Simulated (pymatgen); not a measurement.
# Ti₃C₂Ge seen with X-rays and with neutrons

Ti₃C₂Ge in the hexagonal space group P6₃/mmc; a = 3.092 Å and c = 17.814 Å (computed by DFT). The two patterns below are simulations from the same structure, for Cu Kα radiation (1.5418 Å) and neutrons of 1 Å (without magnetic scattering). The axis Q = 4π sin θ/λ doesn’t depend on the wavelength, so lines of the same planes stand at the same place.

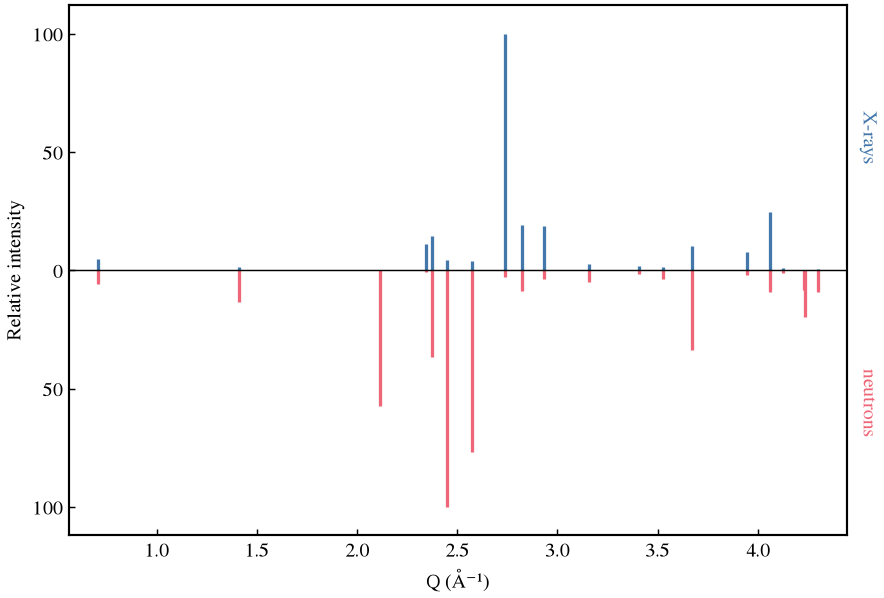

In the range that both cover, (104) (d = 2.295 Å) is the strongest line with X-rays and (102) (d = 2.565 Å) with neutrons. (102) goes from 4 % with X-rays to 100 % with neutrons. (104) goes from 100 % with X-rays to 3 % with neutrons. X-rays scatter from electrons, so Ge with 32 of them outweighs C with 6, and the atoms' scattering falls off towards high Q. Neutrons scatter from nuclei, without such a fall-off, and with scattering lengths that have nothing to do with the number of electrons: 8.2 fm for Ge, −3.4 fm for Ti and 6.6 fm for C. The negative sign of Ti means a phase opposite to that of the other nuclei. Both patterns are scaled to their strongest line in the range shown; lines under about 0.5 % are missing.

Run times and hardware (pymatgen, Ti3GeC2), all on 1 thread of Arm Neoverse V2, shared host:

| run | wall time |
| --- | --- |
| X-ray powder pattern | 1.3 s |
| neutron powder pattern | 1.2 s |
